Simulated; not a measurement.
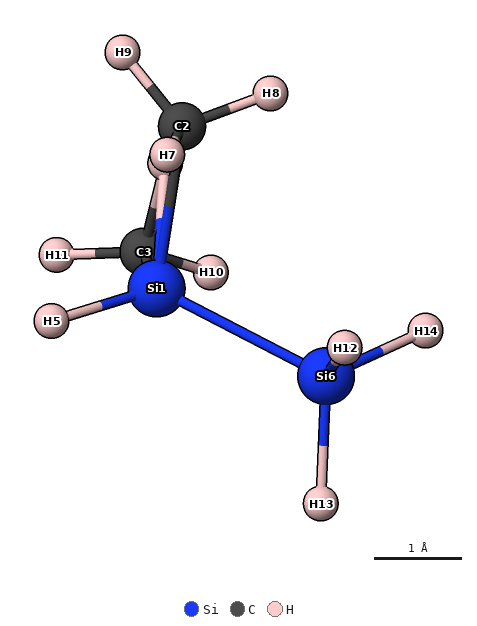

**Figure 1.** The starting structure (ball-and-stick view, seen at a tilt; atoms are numbered from 1 in the order of the input).

## Geometry relaxation, with input and output: C₂H₁₀Si₂

- system: C₂H₁₀Si₂
- method: RKS PBE0-D4/def2-TZVP

The geometry is a transition state displaced along its imaginary mode. The reaction was set up to form C2–H4 and to break Si1–C2 and C3–H4 (atoms counted from 1 in the order of the input); sticks are drawn by distance alone. Figures and captions count atoms from 1; the log counts them from 0 in places.

**The program's output**
```
Functional definition: PBE0
  name "PBE0"
  cite "Adamo & Barone, J. Chem. Phys. 110, 6158 (1999) doi:10.1063/1.478522"
  cite "Perdew, Burke & Ernzerhof, Phys. Rev. Lett. 77, 3865 (1996) doi:10.1103/PhysRevLett.77.3865"
  parent pbe
  parameter a = 0.25
  parameter kappa = 0.804
  parameter beta = 0.06672455060314922
  exchange = (1 - a)*pbe_x(kappa = kappa, mu = beta*pi^2/3) + a*exact_x
  correlation = pbe_c(beta = beta)
1336 factors; their error is unknown
mean field evaluation 1: about -17972.3103 eV, gradient 6.4e1 eV
mean field evaluation 2: about -17965.9092 eV, gradient 7.4e1 eV
mean field evaluation 4: about -17981.6009 eV, gradient 3.6e0 eV
mean field evaluation 8: about -17981.6336 eV, gradient 2.1e-2 eV
mean field evaluation 16: about -17981.6914 eV, gradient 1.3e-4 eV
mean field -17981.69137528 eV, -660.8149696132 hartree, gradient 1.6e-5 eV, S^2 0.000000; 0 other end points of the search recorded, 0 dependent functions left out
the calculation of the forces begins
reference -17981.69141291 eV, -660.8149709961 hartree; 25, 25 occupied and 171, 171 virtual orbitals, 1336 factors
relax step   1: F+E_penalty+E_count = -17981.95023686 eV  Δ(F+E_penalty+E_count) = +0.000e0 eV  max|allowed force component| = 4.200e0 eV/Å  Δτ_max = 0.0000 Å  (28 SCF iters, accepted)
these checks for a lower state are left out or cut short: starts, cluster_reference, orbital_swaps, neighbouring_geometries, increment
1336 factors; their error is unknown
mean field -17982.89812690 eV, -660.8593169173 hartree, gradient 1.6e-5 eV, S^2 0.000000; 0 other end points of the search recorded, 0 dependent functions left out
[... from here on the field's lines of each further geometry are left out, up to the last ...]
relax step   2: F+E_penalty+E_count = -17983.15312529 eV  Δ(F+E_penalty+E_count) = -1.203e0 eV  max|allowed force component| = 3.899e0 eV/Å  Δτ_max = 0.1938 Å  (29 SCF iters, accepted)
relax step   3: F+E_penalty+E_count = -17984.00392715 eV  Δ(F+E_penalty+E_count) = -8.508e-1 eV  max|allowed force component| = 1.831e0 eV/Å  Δτ_max = 0.1986 Å  (28 SCF iters, accepted)
relax step   4: F+E_penalty+E_count = -17984.42336185 eV  Δ(F+E_penalty+E_count) = -4.194e-1 eV  max|allowed force component| = 1.194e0 eV/Å  Δτ_max = 0.1940 Å  (29 SCF iters, accepted)
relax step   5: F+E_penalty+E_count = -17984.67651340 eV  Δ(F+E_penalty+E_count) = -2.532e-1 eV  max|allowed force component| = 7.844e-1 eV/Å  Δτ_max = 0.2000 Å  (27 SCF iters, accepted)
relax step   6: F+E_penalty+E_count = -17984.78850134 eV  Δ(F+E_penalty+E_count) = -1.120e-1 eV  max|allowed force component| = 7.486e-1 eV/Å  Δτ_max = 0.1947 Å  (29 SCF iters, accepted)
relax step   7: F+E_penalty+E_count = -17984.84956916 eV  Δ(F+E_penalty+E_count) = -6.107e-2 eV  max|allowed force component| = 1.667e-1 eV/Å  Δτ_max = 0.2000 Å  (26 SCF iters, accepted)
relax step   8: F+E_penalty+E_count = -17984.86413501 eV  Δ(F+E_penalty+E_count) = -1.457e-2 eV  max|allowed force component| = 4.311e-1 eV/Å  Δτ_max = 0.1921 Å  (27 SCF iters, accepted)
relax step   9: F+E_penalty+E_count = -17984.89607670 eV  Δ(F+E_penalty+E_count) = -3.194e-2 eV  max|allowed force component| = 1.001e-1 eV/Å  Δτ_max = 0.2000 Å  (27 SCF iters, accepted)
relax step  10: F+E_penalty+E_count = -17984.91191952 eV  Δ(F+E_penalty+E_count) = -1.584e-2 eV  max|allowed force component| = 5.578e-2 eV/Å  Δτ_max = 0.2000 Å  (27 SCF iters, accepted)
relax step  11: F+E_penalty+E_count = -17984.87038661 eV  Δ(F+E_penalty+E_count) = +4.153e-2 eV  max|allowed force component| = 4.031e-1 eV/Å  Δτ_max = 0.2000 Å  (28 SCF iters, rejected (line search))
relax step  12: F+E_penalty+E_count = -17984.91849540 eV  Δ(F+E_penalty+E_count) = -6.576e-3 eV  max|allowed force component| = 1.705e-2 eV/Å  Δτ_max = 0.1000 Å  (27 SCF iters, accepted)
relax step  13: F+E_penalty+E_count = -17984.92010853 eV  Δ(F+E_penalty+E_count) = -1.613e-3 eV  max|allowed force component| = 5.667e-2 eV/Å  Δτ_max = 0.1000 Å  (27 SCF iters, accepted)
relax step  14: F+E_penalty+E_count = -17984.92010316 eV  Δ(F+E_penalty+E_count) = +5.366e-6 eV  max|allowed force component| = 9.400e-2 eV/Å  Δτ_max = 0.0391 Å  (28 SCF iters, rejected (line search))
relax step  15: F+E_penalty+E_count = -17984.92170108 eV  Δ(F+E_penalty+E_count) = -1.593e-3 eV  max|allowed force component| = 1.954e-2 eV/Å  Δτ_max = 0.0195 Å  (29 SCF iters, accepted)
relax step  16: F+E_penalty+E_count = -17984.92212512 eV  Δ(F+E_penalty+E_count) = -4.240e-4 eV  max|allowed force component| = 3.908e-3 eV/Å  Δτ_max = 0.0241 Å  (28 SCF iters, accepted)
relax step  17: F+E_penalty+E_count = -17984.92226419 eV  Δ(F+E_penalty+E_count) = -1.391e-4 eV  max|allowed force component| = 1.442e-2 eV/Å  Δτ_max = 0.0246 Å  (28 SCF iters, accepted)
relax step  18: F+E_penalty+E_count = -17984.92231236 eV  Δ(F+E_penalty+E_count) = -4.817e-5 eV  max|allowed force component| = 6.586e-3 eV/Å  Δτ_max = 0.0110 Å  (29 SCF iters, accepted)
relax step  19: F+E_penalty+E_count = -17984.92236466 eV  Δ(F+E_penalty+E_count) = -5.230e-5 eV  max|allowed force component| = 5.256e-3 eV/Å  Δτ_max = 0.0187 Å  (29 SCF iters, accepted)
relax step  20: F+E_penalty+E_count = -17984.92237799 eV  Δ(F+E_penalty+E_count) = -1.333e-5 eV  max|allowed force component| = 5.863e-3 eV/Å  Δτ_max = 0.0093 Å  (29 SCF iters, accepted)
the calculation of the forces begins
reference -17984.67239561 eV, -660.9245200897 hartree; 25, 25 occupied and 171, 171 virtual orbitals, 1336 factors
relax step  21: F+E_penalty+E_count = -17984.92238318 eV  Δ(F+E_penalty+E_count) = -5.192e-6 eV  max|allowed force component| = 4.215e-3 eV/Å  Δτ_max = 0.0049 Å  (22 SCF iters, accepted)
1336 factors; their error is unknown
mean field evaluation 160: about -17975.3335 eV, gradient 6.4e1 eV
```

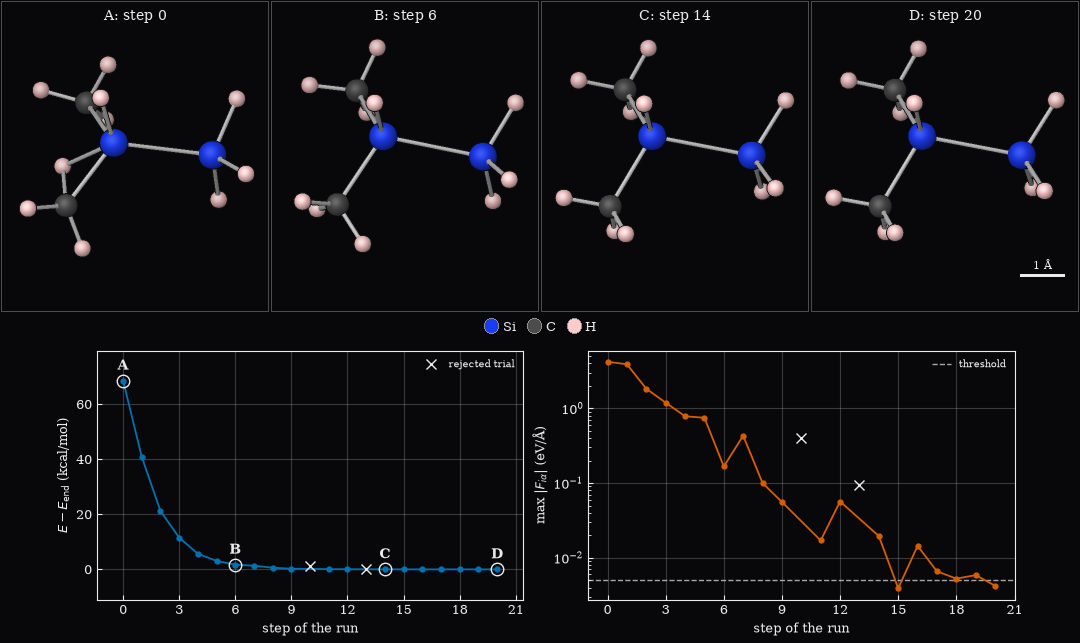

**Figure 2.** Frames of the relaxation (ball-and-stick view, seen at a tilt) above the curves, on which the letters mark them (the first geometry is step 0 here and step 1 in the log).

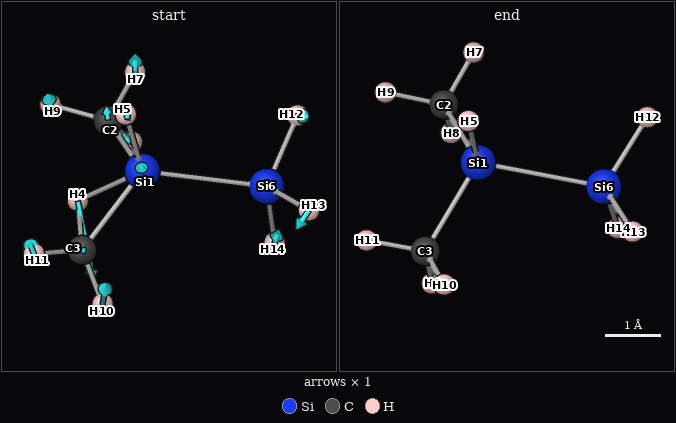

**Figure 3.** Before (left) and after (right) the relaxation, at one scale (ball-and-stick view, seen at a tilt). The teal arrows give the displacements, at true length. The energy falls by 68.5 kcal/mol in 20 geometry steps. The largest force component goes from 4.2 to 0.0042 eV/Å. The line search rejected the trial steps at points 10, 13 (counted from 0) and went back. The atom that moves furthest after the best rigid fit is H4 (1.54 Å). By element the largest moves are H 1.54 Å, Si 0.32 Å, C 0.29 Å. Among the contacts that change: Si1–H4 1.710 → 2.486 Å, C3–H4 1.361 → 1.093 Å, Si1–C2 2.024 → 1.877 Å, Si1–C3 1.810 → 1.877 Å. Among the angles that change: Si1–C3–H4 63.4° → 110.9°, Si1–C2–H7 90.2° → 111.2°, Si1–C2–H9 125.0° → 110.6°. (Atoms are counted from 1 in the order of the input.)

```
mean field -17984.67235783 eV, -660.9245187015 hartree, gradient 2.5e-5 eV, S^2 0.000000; 1 other end points of the search recorded, 0 dependent functions left out
the calculation of the forces begins
reference -17984.67239561 eV, -660.9245200897 hartree; 25, 25 occupied and 171, 171 virtual orbitals, 1336 factors
Total energy: -17984.92242096 eV, -660.9337083519 hartree
Atom 0 at    -0.138427     0.544400     0.008017 Å, force     0.004125     0.000739    -0.000160 eV/Å
Atom 1 at     1.547667     0.632093     0.828499 Å, force     0.000596     0.000400    -0.000368 eV/Å
Atom 2 at     0.032255     0.286709    -1.843564 Å, force     0.000137     0.001899     0.000857 eV/Å
Atom 3 at     0.545026    -0.653683    -2.060386 Å, force    -0.000188    -0.000600    -0.000104 eV/Å
Atom 4 at    -0.865581     1.825741     0.254780 Å, force    -0.000355    -0.001967     0.000246 eV/Å
Atom 5 at    -1.406394    -1.186280     0.951481 Å, force    -0.004215    -0.000437    -0.001337 eV/Å
Atom 6 at     1.455461     0.804313     1.903123 Å, force    -0.000329     0.000060    -0.000536 eV/Å
Atom 7 at     2.101033    -0.298893     0.682062 Å, force    -0.000818     0.000719    -0.000029 eV/Å
Atom 8 at     2.139729     1.447675     0.404949 Å, force     0.000249    -0.000179     0.000273 eV/Å
Atom 9 at    -0.945276     0.258129    -2.329926 Å, force    -0.000174    -0.000642    -0.000065 eV/Å
Atom 10 at     0.610023     1.098506    -2.293393 Å, force    -0.000524    -0.000766     0.000816 eV/Å
Atom 11 at    -1.581275    -0.992339     2.418434 Å, force     0.000526     0.000400    -0.000730 eV/Å
Atom 12 at    -2.759157    -1.264501     0.331561 Å, force     0.001017    -0.001061     0.001506 eV/Å
Atom 13 at    -0.735084    -2.501868     0.744264 Å, force    -0.000046     0.001435    -0.000368 eV/Å
Dipole moment:     0.200255     0.066928    -0.122181 e Å
```

**Trajectory as extended XYZ (Å, eV, eV/Å), 8 of the 21 frames kept, from step=1 to step=21**
```
14
Properties=species:S:1:pos:R:3:forces:R:3 step=1 energy=-17981.95024
Si   -0.4022    0.6091   -0.1602    0.9841  -0.2806   0.8775
C     1.4706    0.4360    0.5866   -0.1654  -0.2147  -0.4547
C     0.0243    0.3632   -1.9017    1.4670   0.6208   0.4526
H     1.0471    0.2858   -1.0077   -1.1549  -0.1080  -4.1999
H    -0.7531    1.9658    0.2821   -0.3200   0.3260   0.0845
Si   -1.4580   -1.1211    0.9921   -0.1283   0.0406   0.0926
H     1.1463    0.8239    1.4987    0.0672   0.5399   2.3828
H     1.8291   -0.5930    0.7145   -0.2470   0.1207   0.0439
H     2.3403    1.0546    0.2768   -0.7630  -0.1412  -0.2503
H    -0.2330   -0.5486   -2.4274    0.0534  -0.1886   0.1725
H     0.0089    1.2401   -2.5969    0.3013  -0.6822   0.8110
H    -1.1319   -1.0220    2.4426   -0.0313  -0.0314  -0.0181
H    -2.9324   -1.0655    0.8196   -0.0572  -0.0582   0.0126
H    -0.9558   -2.4282    0.4808   -0.0057   0.0570  -0.0070
14
Properties=species:S:1:pos:R:3:forces:R:3 step=4 energy=-17984.42336
Si   -0.3016    0.6127   -0.0635    0.0489  -0.1186  -0.0257
C     1.4040    0.4688    0.7126    0.0727   0.0695   0.3412
C     0.0920    0.3591   -1.8796    0.4287   0.1057   0.3956
H     1.1366    0.2315   -1.5637    0.1886  -0.2073  -1.1944
H    -0.8221    1.9605    0.2743   -0.1918   0.0889  -0.0372
Si   -1.4790   -1.1063    0.9941   -0.0823   0.0507  -0.0074
H     1.3054    0.8111    1.7388    0.2617  -0.0223   0.3447
H     1.7670   -0.5649    0.7240   -0.1229   0.0297   0.0356
H     2.1836    1.0680    0.2267   -0.2355   0.0834  -0.0150
H    -0.2453   -0.5432   -2.3814   -0.1538  -0.0096   0.0549
H     0.0333    1.2253   -2.5394   -0.1336  -0.0325   0.1029
H    -1.1508   -1.0313    2.4470   -0.0681  -0.0313  -0.0007
H    -2.9577   -1.0812    0.8268    0.0055  -0.0130   0.0057
H    -0.9652   -2.4101    0.4833   -0.0180   0.0068  -0.0003
14
Properties=species:S:1:pos:R:3:forces:R:3 step=7 energy=-17984.84957
Si   -0.1680    0.5494    0.0057    0.1029  -0.0067   0.0252
C     1.5244    0.5897    0.8156    0.0989  -0.0587   0.1107
C     0.1107    0.2854   -1.8347    0.0229  -0.0529  -0.1457
H     1.1262   -0.1080   -1.9694   -0.1667  -0.0240  -0.0472
H    -0.8466    1.8535    0.2488   -0.0638   0.0344  -0.0039
Si   -1.4939   -1.1424    0.9537    0.0353  -0.0214   0.0340
H     1.4786    0.8558    1.8749    0.0031   0.0028  -0.0525
H     2.0018   -0.3933    0.7363   -0.0281   0.0545   0.0157
H     2.1732    1.3095    0.3036   -0.0822  -0.0141   0.0614
H    -0.5947   -0.4194   -2.2844    0.0630   0.0808   0.0118
H     0.0487    1.2294   -2.3837   -0.0126  -0.0484   0.0301
H    -1.3865   -1.1144    2.4412   -0.0075  -0.0016  -0.0221
H    -2.9362   -1.0079    0.6007    0.0383   0.0186  -0.0298
H    -1.0377   -2.4873    0.4915   -0.0035   0.0367   0.0123
14
Properties=species:S:1:pos:R:3:forces:R:3 step=10 energy=-17984.91192
Si   -0.1223    0.5332   -0.0023   -0.0558  -0.0329   0.0300
C     1.5495    0.6367    0.8446   -0.0096  -0.0085  -0.0028
C     0.0583    0.2715   -1.8536    0.0039  -0.0187   0.0021
H     0.7634   -0.5360   -2.0669   -0.0143  -0.0084   0.0123
H    -0.8552    1.8138    0.2308   -0.0096  -0.0009   0.0049
Si   -1.4266   -1.1782    0.9465    0.0321   0.0385  -0.0206
H     1.4291    0.8430    1.9106    0.0118   0.0051  -0.0040
H     2.1015   -0.3005    0.7432    0.0027  -0.0161  -0.0057
H     2.1571    1.4344    0.4101   -0.0028   0.0138  -0.0001
H    -0.8987    0.0095   -2.3109    0.0065   0.0320  -0.0061
H     0.4272    1.1801   -2.3365    0.0115  -0.0121   0.0024
H    -1.4644   -1.0698    2.4324    0.0050   0.0067  -0.0034
H    -2.8294   -1.1111    0.4480    0.0062  -0.0031  -0.0091
H    -0.8895   -2.5265    0.6041    0.0122   0.0046  -0.0001
14
Properties=species:S:1:pos:R:3:forces:R:3 step=12 energy=-17984.91850
Si   -0.1329    0.5379    0.0029    0.0007  -0.0035  -0.0017
C     1.5448    0.6397    0.8389   -0.0046   0.0014  -0.0001
C     0.0523    0.2727   -1.8468   -0.0007  -0.0050  -0.0055
H     0.6845   -0.5955   -2.0516   -0.0171   0.0056   0.0037
H    -0.8704    1.8147    0.2396   -0.0022   0.0104  -0.0007
Si   -1.4179   -1.1806    0.9456    0.0004  -0.0026   0.0014
H     1.4380    0.8368    1.9079    0.0021  -0.0012  -0.0008
H     2.0969   -0.2961    0.7219    0.0016   0.0001  -0.0028
H     2.1454    1.4435    0.4051   -0.0018   0.0002  -0.0019
H    -0.9165    0.1035   -2.3228    0.0095   0.0150   0.0018
H     0.5120    1.1458   -2.3179    0.0071  -0.0144   0.0069
H    -1.4824   -1.0539    2.4290   -0.0012   0.0004   0.0000
H    -2.8119   -1.1496    0.4202    0.0014  -0.0079  -0.0034
H    -0.8418   -2.5189    0.6279    0.0046   0.0015   0.0031
14
Properties=species:S:1:pos:R:3:forces:R:3 step=15 energy=-17984.92170
Si   -0.1426    0.5458    0.0069    0.0160   0.0144  -0.0175
C     1.5400    0.6408    0.8343    0.0073  -0.0023  -0.0031
C     0.0425    0.2763   -1.8420    0.0040   0.0018  -0.0080
H     0.5859   -0.6506   -2.0446   -0.0141   0.0111  -0.0026
H    -0.8697    1.8306    0.2399   -0.0026  -0.0195   0.0056
Si   -1.4109   -1.1853    0.9476   -0.0104  -0.0039   0.0024
H     1.4446    0.8252    1.9067   -0.0035  -0.0020  -0.0029
H     2.0941   -0.2918    0.6998   -0.0058   0.0078   0.0013
H     2.1338    1.4516    0.4036   -0.0017  -0.0037   0.0023
H    -0.9307    0.2128   -2.3349    0.0151   0.0009   0.0095
H     0.5986    1.1008   -2.2968   -0.0053  -0.0113   0.0042
H    -1.5120   -1.0355    2.4269   -0.0115  -0.0030  -0.0053
H    -2.7912   -1.2119    0.3854    0.0106  -0.0005   0.0108
H    -0.7823   -2.5088    0.6671    0.0019   0.0101   0.0032
14
Properties=species:S:1:pos:R:3:forces:R:3 step=18 energy=-17984.92231
Si   -0.1385    0.5438    0.0055   -0.0035  -0.0038   0.0066
C     1.5446    0.6369    0.8312   -0.0018   0.0007   0.0009
C     0.0364    0.2830   -1.8450   -0.0038  -0.0041  -0.0066
H     0.5450   -0.6604   -2.0595   -0.0013   0.0060   0.0018
H    -0.8698    1.8230    0.2491    0.0004   0.0057  -0.0011
Si   -1.4063   -1.1866    0.9504    0.0007  -0.0029   0.0013
H     1.4468    0.8129    1.9047    0.0021  -0.0002   0.0006
H     2.0999   -0.2937    0.6908    0.0017  -0.0022  -0.0005
H     2.1372    1.4519    0.4074    0.0002   0.0007  -0.0007
H    -0.9404    0.2582   -2.3334    0.0060   0.0003   0.0010
H     0.6190    1.0915   -2.2946   -0.0026  -0.0022   0.0010
H    -1.5542   -1.0082    2.4225    0.0018   0.0011  -0.0041
H    -2.7706   -1.2475    0.3545    0.0022  -0.0006  -0.0022
H    -0.7489   -2.5049    0.7165   -0.0021   0.0015   0.0020
14
Properties=species:S:1:pos:R:3:forces:R:3 step=21 energy=-17984.92238
Si   -0.1384    0.5444    0.0080    0.0041   0.0007  -0.0002
C     1.5477    0.6321    0.8285    0.0006   0.0004  -0.0004
C     0.0323    0.2867   -1.8436    0.0001   0.0019   0.0009
H     0.5450   -0.6537   -2.0604   -0.0002  -0.0006  -0.0001
H    -0.8656    1.8257    0.2548   -0.0004  -0.0020   0.0002
Si   -1.4064   -1.1863    0.9515   -0.0042  -0.0004  -0.0013
H     1.4555    0.8043    1.9031   -0.0003   0.0001  -0.0005
H     2.1010   -0.2989    0.6821   -0.0008   0.0007   0.0000
H     2.1397    1.4477    0.4049    0.0002  -0.0002   0.0003
H    -0.9453    0.2581   -2.3299   -0.0002  -0.0006  -0.0001
H     0.6100    1.0985   -2.2934   -0.0005  -0.0008   0.0008
H    -1.5813   -0.9923    2.4184    0.0005   0.0004  -0.0007
H    -2.7592   -1.2645    0.3316    0.0010  -0.0011   0.0015
H    -0.7351   -2.5019    0.7443    0.0000   0.0014  -0.0004
```

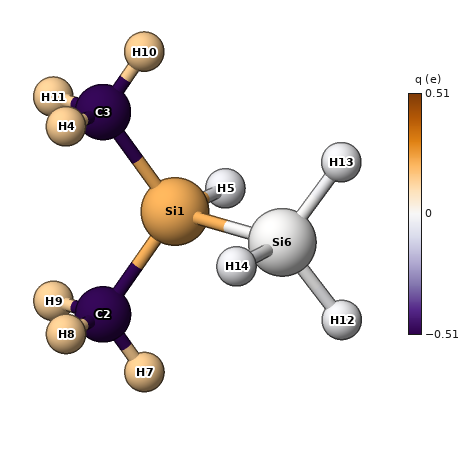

**Figure 4.** Mulliken charges, as the colour of each atom (ball-and-stick view, seen at a tilt; atoms are numbered from 1 in the order of the input; Mulliken charges depend strongly on the basis). By element: Si 0.00 to +0.21, C −0.49 and H −0.03 to +0.14 e.

The run was set up as follows.

**The input**
```yaml
crystal:
  periodic: [false, false, false]
  atoms:
    - {symbol: Si, position_ang: [-0.402243, 0.609081, -0.160176]}
    - {symbol: C, position_ang: [1.470609, 0.435987, 0.586610]}
    - {symbol: C, position_ang: [0.024275, 0.363160, -1.901735]}
    - {symbol: H, position_ang: [1.047066, 0.285837, -1.007721]}
    - {symbol: H, position_ang: [-0.753052, 1.965786, 0.282057]}
    - {symbol: Si, position_ang: [-1.457994, -1.121124, 0.992145]}
    - {symbol: H, position_ang: [1.146303, 0.823907, 1.498737]}
    - {symbol: H, position_ang: [1.829056, -0.593045, 0.714533]}
    - {symbol: H, position_ang: [2.340262, 1.054553, 0.276843]}
    - {symbol: H, position_ang: [-0.232963, -0.548605, -2.427402]}
    - {symbol: H, position_ang: [0.008868, 1.240116, -2.596923]}
    - {symbol: H, position_ang: [-1.131930, -1.021986, 2.442581]}
    - {symbol: H, position_ang: [-2.932445, -1.065462, 0.819596]}
    - {symbol: H, position_ang: [-0.955812, -2.428205, 0.480756]}
basis:
  gaussian: {orbitals: def2-TZVP}
hamiltonian: {xc: pbe0, dispersion: d4}
relax: {f_tol: 0.005, max_steps: 200}
```

Command:
```bash
dft run in.yaml --threads 8 --pin off --events-out ev --progress --plain --max-ram 19148MiB
```

**Key numbers**

```json
{"quantity": "outcome", "value": "converged"}
{"quantity": "total energy", "value": "−17984.9224 eV"}
{"quantity": "mean-field energy", "value": "−17984.6724 eV"}
{"quantity": "dispersion energy", "value": "−0.2500 eV"}
{"quantity": "SCF solution under orbital rotations", "value": "stable"}
{"quantity": "largest force (length of the vector) at the end", "value": "0.004 eV/Å"}
{"quantity": "dipole moment", "value": "1.17 D"}
{"quantity": "hardware", "value": "8 threads of Arm Neoverse V2, 23 GiB of memory available, shared host"}
{"quantity": "wall time", "value": "31 s (CPU time 3.6 min)"}
{"quantity": "peak memory", "value": "0.53 GiB"}
```
